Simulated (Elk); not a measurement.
# Does CeMnNi4 carry moments in Elk?

Aim: find out whether CeMnNi4 carries moments when they start parallel, and what they gain.

Calculated with Elk 11.2.3 (patched build); PBE with U = 6.00 eV on Ce f; all-electron APW+lo, Dirac cores, scalar-relativistic bands.

### Step 1. Set-up

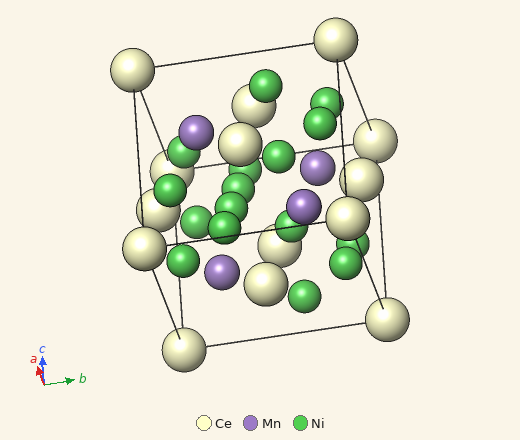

Start, viewed from a free direction; cerium light yellow, manganese light purple, nickel green. This picture shows the conventional cell, with its axes. Some periodic images of atoms are drawn too.

The cell comes from a database of computed structures and need not be the stable phase.

### Step 2. Run 1 (ferro ++++++)

Parallel moments need no larger cell; this start tests for a ferromagnetic state only. A Hubbard term is added for the open shell, at a value in common use.

Moments are seeded by fields in the spheres (the last three columns under atoms), set against the wanted direction and reduced each loop.

elk.in reads:

```
tasks
  0
  33
  73

xctype
  20

rgkmax
  7.0

nempty
  8

swidth
  0.003675

reducebf
  0.6

epsengy
  1e-05

maxscl
  100

lmaxi
  3

spinpol
  .true.

sppath
  './'

avec
  0.00000000000 6.55178062956 6.55178062956
  6.55178062956 0.00000000000 6.55178062956
  6.55178062956 6.55178062956 0.00000000000

atoms
  3
  'Ce.in'
  1
  0.0000000000 0.0000000000 0.0000000000   0.000000 0.000000 -0.100000
  'Mn.in'
  1
  0.7500000000 0.7500000000 0.7500000000   0.000000 0.000000 -0.350000
  'Ni.in'
  4
  0.3762046700 0.3762046700 0.3762046700   0.000000 0.000000 -0.100000
  0.8713860000 0.3762046700 0.3762046700   0.000000 0.000000 -0.100000
  0.3762046700 0.3762046700 0.8713860000   0.000000 0.000000 -0.100000
  0.3762046700 0.8713860000 0.3762046700   0.000000 0.000000 -0.100000

ngridk
  8 8 8

dft+u
  1 1
  1 3 0.220496 0.000000

plot3d
  0 0 0
  1 0 0
  0 1 0
  0 0 1
  25 25 25
```

Launch:

```
$ OMP_NUM_THREADS=4 elk
```

Numbers of over 12 decimals in the logs are rounded to 6 here.

The program printed:

```text
Warning(init1): few empty states an atom for a second variation :    8.000000000
 they are its basis, with spin, DFT+U, afieldc (12 by default), in Hartree-Fock and RDMFT; 30 and more for pressures
Warning(gndstate): core states of species 1 leak from the muffin-tin :   0.1129094238E-03
Warning(gndstate): core states of species 3 leak from the muffin-tin :   0.5574513131E-03
Warning(gndstate): forces or DFT+U at lmaxo under 8 : 6
  [figures from our tests cut]: type lmaxo 8 and lmaxapw 10

--- INFO.OUT ---
┌─────────────────────────┐
│ Elk code version 11.2.3 │
└─────────────────────────┘

All units are atomic (Hartree, Bohr, etc.)

┌─────────────────────────────────────────────────┐
│ Ground-state run starting from atomic densities │
└─────────────────────────────────────────────────┘

Lattice vectors :
   0.000000000       6.551780630       6.551780630
   6.551780630       0.000000000       6.551780630
   6.551780630       6.551780630       0.000000000

Reciprocal lattice vectors :
 -0.4795021127      0.4795021127      0.4795021127
  0.4795021127     -0.4795021127      0.4795021127
  0.4795021127      0.4795021127     -0.4795021127

Unit cell volume      :    562.4812354
Brillouin zone volume :   0.4409928685

Muffin-tin inner radius fraction :   0.1000000000E-01

Nuclei treated as point charges

Species : 1 (Ce)
 parameters loaded from : Ce.in
 name : cerium
 nuclear charge    :   -58.00000000
 electronic charge :    58.00000000
 atomic mass :    255415.8431
 muffin-tin radius :    2.800000000
 number of radial points in muffin-tin :   1393
 inner part over the whole radius :   0.9900370278E-02
 number on inner part of muffin-tin    :    996
 approximate nuclear radius :   0.9281611070E-04
 number of mesh points to nuclear radius :    506
 atomic positions (lattice), magnetic fields (Cartesian) :
  1 :   0.00000000  0.00000000  0.00000000    0.00000000  0.00000000 -0.10000000

Species : 2 (Mn)
 parameters loaded from : Mn.in
 name : manganese
 nuclear charge    :   -25.00000000
 electronic charge :    25.00000000
 atomic mass :    100145.9370
 muffin-tin radius :    2.400000000
 number of radial points in muffin-tin :    993
 inner part over the whole radius :   0.9953723401E-02
 number on inner part of muffin-tin    :    700
 approximate nuclear radius :   0.7074591925E-04
 number of mesh points to nuclear radius :    330
 atomic positions (lattice), magnetic fields (Cartesian) :
  1 :   0.75000000  0.75000000  0.75000000    0.00000000  0.00000000 -0.35000000

Species : 3 (Ni)
 parameters loaded from : Ni.in
 name : nickel
 nuclear charge    :   -28.00000000
 electronic charge :    28.00000000
 atomic mass :    106991.5231
 muffin-tin radius :    2.269080281
 number of radial points in muffin-tin :    993
 inner part over the whole radius :   0.9952043522E-02
 number on inner part of muffin-tin    :    700
 approximate nuclear radius :   0.7325707712E-04
 number of mesh points to nuclear radius :    336
 atomic positions (lattice), magnetic fields (Cartesian) :
  1 :   0.37620467  0.37620467  0.37620467    0.00000000  0.00000000 -0.10000000
  2 :   0.87138600  0.37620467  0.37620467    0.00000000  0.00000000 -0.10000000
  3 :   0.37620467  0.37620467  0.87138600    0.00000000  0.00000000 -0.10000000
  4 :   0.37620467  0.87138600  0.37620467    0.00000000  0.00000000 -0.10000000

Total number of atoms per unit cell :    6
Total muffin-tin volume :    345.6065424
 ratio of muffin-tin to unit cell volume :   0.6144321279

Spin treatment :
 spin-polarised
 global magnetic field (Cartesian) :    0.000000000       0.000000000       0.000000000
 collinear magnetisation in z-direction

Number of Bravais lattice symmetries :   48
Number of crystal symmetries         :   24
Crystal has no inversion symmetry
Complex Hermitian eigensolver will be used

k-point grid :      8     8     8
k-point offset :    0.000000000       0.000000000       0.000000000
k-point set is reduced with full crystal symmetry group
Total number of k-points :       43

Muffin-tin radius times maximum |G+k| :    7.000000000
 using average radius
Maximum |G+k| for APW functions       :    2.941934385
Maximum (1/2)|G+k|²                   :    4.327488963
Maximum |G| for potential and density :    12.00000000
Constant for pseudocharge density :    8
 order of it for each species :   15  15  15
 order of it for pair densities of each species (exact exchange by exxq0 0: 15) :   14  10   8
Radial integration step length :    1

G-vector grid sizes :     36    36    36
Number of G-vectors :    16361

Maximum angular momentum used for
 APW functions            :    8
 outer part of muffin-tin :    6
 inner part of muffin-tin :    3

Total nuclear charge    :   -195.0000000
Total core charge       :    104.0000000
Total valence charge    :    91.00000000
Total excess charge     :    0.000000000
Total electronic charge :    195.0000000

Effective Wigner radius, rₛ :   0.8830696104

Number of empty states         :     48
Total number of valence states :    188
Total number of core states    :    104

Third-order local-orbitals added for an l without core states : T
Total number of local-orbitals :    138

Exchange-correlation functional :     20     0     0
 Perdew-Burke-Ernzerhof, Phys. Rev. Lett. 77, 3865 (1996)
 gradient requirement :    1
 generalised gradient approximation (GGA)

DFT+U calculation
 fully localised limit (FLL)
 see Phys. Rev. B 52, R5467 (1995)
 species : 1 (Ce), l = 3, U =   0.22049600, J =   0.00000000

Smearing type :    3
 Fermi-Dirac
Smearing width :   0.3675000000E-02
Effective electronic temperature (K) :    1160.473216

Mixing type :    3
 Broyden mixing, J. Phys. A: Math. Gen. 17, L317 (1984)

Kohn-Sham potential initialised from atomic data

┌──────────────────────────────┐
│ Self-consistent loop started │
└──────────────────────────────┘

┌─────────────────┐
│ Loop number : 1 │
└─────────────────┘

Energies :
 Fermi                       :     0.207673
 sum of occupied eigenvalues :     -9642.1860396624
 electron kinetic            :      16855.836253180
 core electron kinetic       :      16038.131835737
 Coulomb                     :     -32446.016359312
 Coulomb potential           :     -25833.814323082
 nuclear-nuclear             :     -2136.5109799106
 electron-nuclear            :     -34852.215786423
 Hartree                     :      4542.7104070220
 Madelung                    :     -19529.109197771
 xc potential                :     -663.86000711698
 xc effective B-field        :    -0.273261
 external B-field            :      0.000000
 exchange                    :     -507.45033394681
 correlation                 :     -9.715879
[...]
nuclear-nuclear             :     -2136.5109799106
 electron-nuclear            :     -34850.309272074
 Hartree                     :      4541.1925654606
 Madelung                    :     -19528.147615930
 xc potential                :     -668.86912722522
 xc effective B-field        :    -0.276819
 external B-field            :      0.000000
 exchange                    :     -507.37783229888
 correlation                 :     -9.715130
 DFT+U                       :     0.67389693468489E-04
 electron entropic           :    -0.54827897155115E-02
 total energy                :     -16100.797126149
 (external B-field energy excluded from total)

Density of states at Fermi energy :    125.7334469
 (states/Hartree/unit cell)

Estimated indirect band gap :   0.1756148337E-03
 from k-point 32 to k-point 4
Estimated direct band gap   :   0.7775349245E-03
 at k-point 2

Charges :
 core                        :    104.0000000
 valence                     :    91.00000000
 interstitial                :    7.058193299
 muffin-tins (core leakage)
  species : 1 (Ce)
   atom 1                    :    54.57667961     (  0.1930626781E-03)
  species : 2 (Mn)
   atom 1                    :    23.30660336     ( -0.2246776116E-06)
  species : 3 (Ni)
   atom 1                    :    27.51463093     (  0.5599379633E-03)
   atom 2                    :    27.51463093     (  0.5599379633E-03)
   atom 3                    :    27.51463093     (  0.5599379633E-03)
   atom 4                    :    27.51463093     (  0.5599379633E-03)
 total in muffin-tins        :    187.9418067
 total calculated charge     :    194.9957790
 total charge                :    195.0000000
 error                       :   0.4220963824E-02

Moments :
 interstitial                :   0.4886901740E-02
 muffin-tins
  species : 1 (Ce)
   atom 1                    :   0.9664430290E-01
  species : 2 (Mn)
   atom 1                    :    3.452627334
  species : 3 (Ni)
   atom 1                    :   0.7205162885
   atom 2                    :   0.7205162885
   atom 3                    :   0.7205162885
   atom 4                    :   0.7205162885
 total in muffin-tins        :    6.431336790
 total moment                :    6.436223692

RMS change in Kohn-Sham potential (target) :    5.536525794     (  0.1000000000E-05)
Absolute change in total energy (target)   :    6.554477230     (  0.1000000000E-04)

[... loops 3 to 48 left out ...]

┌──────────────────┐
│ Loop number : 49 │
└──────────────────┘

Energies :
 Fermi                       :     0.335651
 sum of occupied eigenvalues :     -9637.1065125399
 electron kinetic            :      16864.952724207
 core electron kinetic       :      16045.041860950
 Coulomb                     :     -32455.273937475
 Coulomb potential           :     -25829.048400611
 nuclear-nuclear             :     -2136.5109799106
 electron-nuclear            :     -34876.223721578
 Hartree                     :      4557.4607640135
 Madelung                    :     -19540.749737170
 xc potential                :     -672.73212505569
 xc effective B-field        :    -0.278711
 external B-field            :      0.000000
 exchange                    :     -507.25902447785
 correlation                 :     -9.716216
 DFT+U                       :     0.29858413782027E-02
 electron entropic           :    -0.51202280303335E-02
 total energy                :     -16107.298587971
 (external B-field energy excluded from total)

Density of states at Fermi energy :    104.1476884
 (states/Hartree/unit cell)

Estimated indirect band gap :   0.1323287384E-02
 from k-point 33 to k-point 15
Estimated direct band gap   :   0.3370393645E-02
 at k-point 15

Charges :
 core                        :    104.0000000
 valence                     :    91.00000000
 interstitial                :    7.090218651
 muffin-tins (core leakage)
  species : 1 (Ce)
   atom 1                    :    55.94786026     (  0.1129094813E-03)
  species : 2 (Mn)
   atom 1                    :    23.65402747     ( -0.2246773168E-06)
  species : 3 (Ni)
   atom 1                    :    27.07697340     (  0.5574513039E-03)
   atom 2                    :    27.07697340     (  0.5574513039E-03)
   atom 3                    :    27.07697340     (  0.5574513039E-03)
   atom 4                    :    27.07697340     (  0.5574513039E-03)
 total in muffin-tins        :    187.9097813
 total calculated charge     :    194.9955152
 total charge                :    195.0000000
 error                       :   0.4484807730E-02

Moments :
 interstitial                :   0.6499721260E-01
 muffin-tins
  species : 1 (Ce)
   atom 1                    :  -0.1400872133
  species : 2 (Mn)
   atom 1                    :    3.806012888
  species : 3 (Ni)
   atom 1                    :   0.3002967562
   atom 2                    :   0.3002967562
   atom 3                    :   0.3002967562
   atom 4                    :   0.3002967562
 total in muffin-tins        :    4.867112700
 total moment                :    4.932109912

RMS change in Kohn-Sham potential (target) :   0.5325780626E-06 (  0.1000000000E-05)
Absolute change in total energy (target)   :   0.9754603525E-06 (  0.1000000000E-04)

Convergence targets achieved

┌──────────────────┐
│ Loop number : 50 │
└──────────────────┘

Energies :
 Fermi                       :     0.335651
 sum of occupied eigenvalues :     -9637.1065366107
 electron kinetic            :      16864.952733380
 core electron kinetic       :      16045.041871950
 Coulomb                     :     -32455.273945194
 Coulomb potential           :     -25829.048405127
 nuclear-nuclear             :     -2136.5109799106
 electron-nuclear            :     -34876.223733221
 Hartree                     :      4557.4607679376
 Madelung                    :     -19540.749742630
 xc potential                :     -672.73215551473
 xc effective B-field        :    -0.278710
 external B-field            :      0.000000
 exchange                    :     -507.25902388898
 correlation                 :     -9.716216
 DFT+U                       :     0.29858124812827E-02
 electron entropic           :    -0.51202511732885E-02
 total energy                :     -16107.298586034
 (external B-field energy excluded from total)

Density of states at Fermi energy :    104.1480525
 (states/Hartree/unit cell)

Estimated indirect band gap :   0.1323699938E-02
 from k-point 33 to k-point 15
Estimated direct band gap   :   0.3370713272E-02
 at k-point 15

Charges :
 core                        :    104.0000000
 valence                     :    91.00000000
 interstitial                :    7.090218616
 muffin-tins (core leakage)
  species : 1 (Ce)
   atom 1                    :    55.94786049     (  0.1129094238E-03)
  species : 2 (Mn)
   atom 1                    :    23.65402712     ( -0.2246773700E-06)
  species : 3 (Ni)
   atom 1                    :    27.07697345     (  0.5574513131E-03)
   atom 2                    :    27.07697345     (  0.5574513131E-03)
   atom 3                    :    27.07697345     (  0.5574513131E-03)
   atom 4                    :    27.07697345     (  0.5574513131E-03)
 total in muffin-tins        :    187.9097814
 total calculated charge     :    194.9955152
 total charge                :    195.0000000
 error                       :   0.4484809572E-02

Moments :
 interstitial                :   0.6500597621E-01
 muffin-tins
  species : 1 (Ce)
   atom 1                    :  -0.1400676465
  species : 2 (Mn)
   atom 1                    :    3.806010716
  species : 3 (Ni)
   atom 1                    :   0.3002882079
   atom 2                    :   0.3002882079
   atom 3                    :   0.3002882079
   atom 4                    :   0.3002882079
 total in muffin-tins        :    4.867095901
 total moment                :    4.932101878

┌──────────────────────────────┐
│ Self-consistent loop stopped │
└──────────────────────────────┘

Warning : core states of species 1 leak from the muffin-tin :   0.1129094238E-03

Warning : core states of species 3 leak from the muffin-tin :   0.5574513131E-03

Warning : forces or DFT+U at lmaxo under 8 : 6

Wrote STATE.OUT
```

Run time: 31 min. Hardware: 4 threads of Arm Neoverse V1, shared host; peak memory 0.79 GiB; 1.9 h of CPU time.

Spin moment in the muffin-tin sphere by atom:

```
atom  spin moment in the muffin-tin sphere (μB)
 Ce1                                      -0.14
 Mn2                                       3.81
 Ni3                                       0.30
 Ni4                                       0.30
 Ni5                                       0.30
 Ni6                                       0.30
```

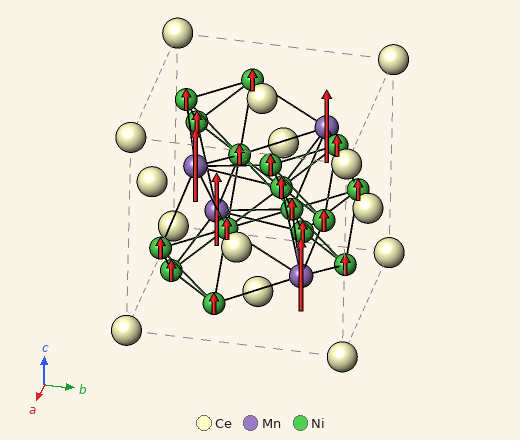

Spin moment in the muffin-tin sphere as arrows, the longest 3.81 μB. Up and down stand for the sign. Arrows give size and sign along the axis of quantisation, drawn up and down the page. Each arrow also spans its atom, so small moments look longer than they are. Some periodic images of atoms are drawn too.

This step gave:

* density of states at the Fermi level: 3.827 states/eV/cell
* moment between the spheres: 0.06501 μB
* magnetization: 4.932 μB
* final state: ferromagnetic

The moments seeded on 1 Ce atom fell under 0.15 μB.

After 50 cycles the largest moment stands at 3.81 μB.

[end of part 1 of 2]

[Logs and program files are shortened in this print: banners, set-up blocks, solver, clock and traceback lines can be left out without a mark of their own.]

[Logs are printed without paths, hosts, clocks, repeated set-up lines and the standing remarks that a program may print on its own settings, such as how far it seeks lower states.]

[Hosts, paths, dates, database ids (printed as entryN), source tags and the programs' standing remarks are cut or masked in the printed files.]

[Where a cell is said to come from a database of computed structures, the database is the Materials Project.]
